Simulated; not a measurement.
## C₂H₇AlN (charge +4): single-point calculation

- system: C₂H₇AlN, charge +4, multiplicity 2
- method: UKS CAM-B3LYP/x2c-TZVPPall

Some settings of this run were made unusual or wrong on purpose. The geometry comes from this level: PBE0-D4/def2-TZVP. Figures and captions count atoms from 1; the log counts them from 0 in places.

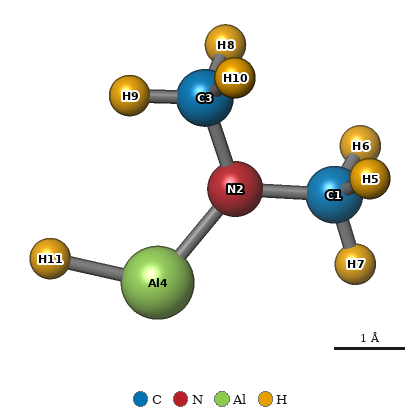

The structure as given in the input (ball-and-stick view, seen at a tilt; atoms are numbered from 1 in the order of the input). Sticks mark near contacts. Bond lengths as drawn: Al–H 1.61 Å, Al–N 1.78 Å, C–H 1.09 to 1.10 Å and C–N 1.44 Å.

### Input
```yaml
crystal:
  periodic: [false, false, false]
  atoms:
    - {symbol: C, position_ang: [-0.490438, 1.295211, -0.273981]}
    - {symbol: N, position_ang: [-0.251496, -0.125191, -0.202722]}
    - {symbol: C, position_ang: [0.881284, -0.449914, 0.632061]}
    - {symbol: Al, position_ang: [-1.228882, -1.356131, -1.040450]}
    - {symbol: H, position_ang: [0.375821, 1.831042, -0.687783]}
    - {symbol: H, position_ang: [-0.691724, 1.722048, 0.719011]}
    - {symbol: H, position_ang: [-1.351942, 1.511736, -0.910971]}
    - {symbol: H, position_ang: [0.736538, -0.096118, 1.662972]}
    - {symbol: H, position_ang: [1.038468, -1.530402, 0.667746]}
    - {symbol: H, position_ang: [1.804919, 0.012829, 0.255673]}
    - {symbol: H, position_ang: [-0.757149, -2.872109, -0.800958]}
basis:
  gaussian: {orbitals: x2c-TZVPPall}
total_charge: 4
magnetization: {spin_polarized: true, initial_magnetization: 1}
hamiltonian: {xc: {name: CAM-B3LYP}}
output: {forces: true}
```

Launched with:
```bash
dft run in.yaml --threads 4 --pin off --events-out ev --progress --plain --max-ram 10444MiB
```

### Log
```
Functional definition: CAM-B3LYP
  name "CAM-B3LYP"
  cite "Yanai, Tew & Handy, Chem. Phys. Lett. 393, 51 (2004) doi:10.1016/j.cplett.2004.06.011"
  cite "Iikura, Tsuneda, Yanai & Hirao, J. Chem. Phys. 115, 3540 (2001) doi:10.1063/1.1383587"
  cite "Becke, Phys. Rev. A 38, 3098 (1988) doi:10.1103/PhysRevA.38.3098"
  cite "Lee, Yang & Parr, Phys. Rev. B 37, 785 (1988) doi:10.1103/PhysRevB.37.785"
  cite "Vosko, Wilk & Nusair, Can. J. Phys. 58, 1200 (1980) doi:10.1139/p80-159"
  parameter alpha = 0.19
  parameter beta = 0.46
  parameter omega = 0.33/bohr
  parameter ac = 0.81
  # Exact exchange under (alpha + beta erf(omega r))/r, Becke's under what is left of 1/r.
  exchange = (1 - alpha - beta)*b88_x + beta*b88_x_sr(omega) + alpha*exact_x + beta*exact_x_lr(omega)
  correlation = (1 - ac)*vwn5_c + ac*lyp_c
1214 factors; their error is unknown
336 factors; integrals over basis functions are off by at most 2.0e-5 eV
mean field evaluation 1: about -10157.3487 eV, gradient 1.0e2 eV
mean field evaluation 2: about -9869.7485 eV, gradient 2.0e2 eV
mean field evaluation 4: about -10202.7940 eV, gradient 3.8e1 eV
mean field evaluation 8: about -10213.5754 eV, gradient 3.7e0 eV
mean field evaluation 16: about -10214.8137 eV, gradient 7.3e0 eV
mean field evaluation 32: about -10215.3308 eV, gradient 1.3e-5 eV
mean field -10215.33080361 eV, -375.4064828326 hartree, gradient 1.3e-5 eV, S^2 0.912304; 6 other end points of the search recorded, 0 dependent functions left out
the calculation of the forces begins
reference -10215.33091778 eV, -375.4064870285 hartree; 18, 17 occupied and 215, 216 virtual orbitals, 1214 factors
Total energy: -10215.33091778 eV, -375.4064870285 hartree
Relativity: scalar
Atom 0 at    -0.490438     1.295211    -0.273981 Å, force    -2.915718    -3.524616    -2.483802 eV/Å
Atom 1 at    -0.251496    -0.125191    -0.202722 Å, force     4.265056     5.892568     3.694209 eV/Å
Atom 2 at     0.881284    -0.449914     0.632061 Å, force    -2.647616    -4.057260    -2.322712 eV/Å
Atom 3 at    -1.228882    -1.356131    -1.040450 Å, force    -3.298620    -0.087188    -2.509192 eV/Å
Atom 4 at     0.375821     1.831042    -0.687783 Å, force     1.684339     1.179648    -0.130450 eV/Å
Atom 5 at    -0.691724     1.722048     0.719011 Å, force     0.245912     1.032298     1.765446 eV/Å
Atom 6 at    -1.351942     1.511736    -0.910971 Å, force    -0.328283     0.604339    -0.202906 eV/Å
Atom 7 at     0.736538    -0.096118     1.662972 Å, force     0.309491     1.272557     1.654467 eV/Å
Atom 8 at     1.038468    -1.530402     0.667746 Å, force     0.320379    -0.204200     0.227091 eV/Å
Atom 9 at     1.804919     0.012829     0.255673 Å, force     1.577428     1.401839    -0.015505 eV/Å
Atom 10 at    -0.757149    -2.872109    -0.800958 Å, force     0.787632    -3.509984     0.323354 eV/Å
Dipole moment:    -0.644212    -0.979465    -0.565445 e Å
```

### Outcome

```csv
quantity,value
outcome,converged
total energy,−10215.3309 eV
⟨S²⟩,0.912
SCF solution under orbital rotations,stable
largest force (length of the vector),8.158 eV/Å
hardware,"4 threads of Arm Neoverse V1, 15 GiB of memory available, shared host"
wall time,29 s (CPU time 1.8 min)
peak memory,1 GiB
```

A setting was made wrong on purpose: charge. The run converged all the same; its numbers are those of the faulty input and shouldn't be used. ⟨S²⟩ is 0.91 against 0.75 for a pure state: the solution is spin-contaminated.
